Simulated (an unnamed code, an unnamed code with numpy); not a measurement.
## AlP: pressure against V/V0, fitted and tested on a withheld row

System: AlP, 2 Al and 2 P in the cell, space group P6_3mc. Cell as run: a = 3.835, b = 3.835, c = 6.299 Å, angles 90.0, 90.0, 120.0°, 4 atoms. From the study “AlP: band edges against volume”.

Method: DFT LDA, scalar-relativistic, plane waves, PAW (unnamed code). Settings shared by all rows: cutoff 420 eV, 9×9×4 k-mesh. A parabola through the 4 points from -4.7 to 6.3 GPa with the conduction minimum at M gives a gap of 1.79 eV and a slope of -10 meV/GPa at zero pressure. Semilocal functionals usually give gaps that are too small, and light masses that are too light along with them.

Computed values, one withheld:

```
V/V0  pressure (GPa)
0.85           20.32
 0.9           11.75
0.94            6.32
0.97            2.92
1.03               ?
1.06           -4.65
```

Q: Choose a law, fit it, and give the withheld pressure (V/V0 = 1.03).

**Law.** The bulk modulus is B = −dP/d ln V, and it changes with volume, so the pressure is fitted as a parabola in u = ln(V/0.97). In symbols, P = c0 + c1 u + c2 u², with pressure in GPa.

**Fit.** Least squares on 5 rows gives c0 = 2.8582, c1 = -103.547 and c2 = 215.397.

```
V/V0          u  computed     fit  computed − fit
0.85   -0.13206     20.32  20.289           0.031
 0.9  -0.074901     11.75  11.822          -0.072
0.94  -0.031416      6.32   6.324          -0.004
0.97          0      2.92   2.858           0.062
1.06   0.088728     -4.65  -4.634          -0.016
```

At V = 0.97, where u = 0, the slope gives B = −dP/d ln V = 104 GPa. The fit crosses zero pressure at u = 0.0294, V = 0.9989.

**Prediction.** At V/V0 = 1.03, u = 0.060018, so the law predicts -2.581 GPa. The computed value is -2.50 GPa, 0.081 above the prediction. The row lies between fitted rows, so this is an interpolation. The miss is 1.8 times the rms residual of the fit, 0.045.

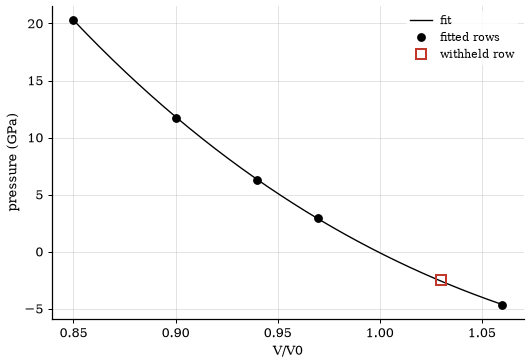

The rows, the fitted law and the withheld row.

Wall times in the study that this comes from, which may hold more runs than are used here (unnamed code, LDA, AlP, 4 atoms, cutoff 420 eV), all on 4 threads of Arm Neoverse N1, shared host:

| run | k-mesh | dense mesh | runs | wall time |
| --- | --- | --- | --- | --- |
| SCF | 6×6×4 | – | 1 | 1.7 s |
| cell relaxation | 9×9×4 | – | 8 | 5.7 to 8.6 s each |
| SCF, dense-mesh levels and bands, from a saved state | 9×9×4 | 12×12×8 | 3 | 8.8 to 9.1 s each |
| SCF and states at listed k-points, from a saved state | 9×9×4 | – | 11 | 3.6 to 14 s each |
| SCF, dense-mesh levels and bands, from a saved state | 9×9×4 | 18×18×8 | 3 | 10 to 12 s each |

[Launcher and loader lines and one remark on files are left out of these logs.]

[Logs are printed without paths, hosts, clocks, repeated set-up lines and the standing remarks that a program may print on its own settings, such as how far it seeks lower states.]

[Hosts, paths, dates, database ids (printed as entryN), source tags and the programs' standing remarks are cut or masked in the printed files.]
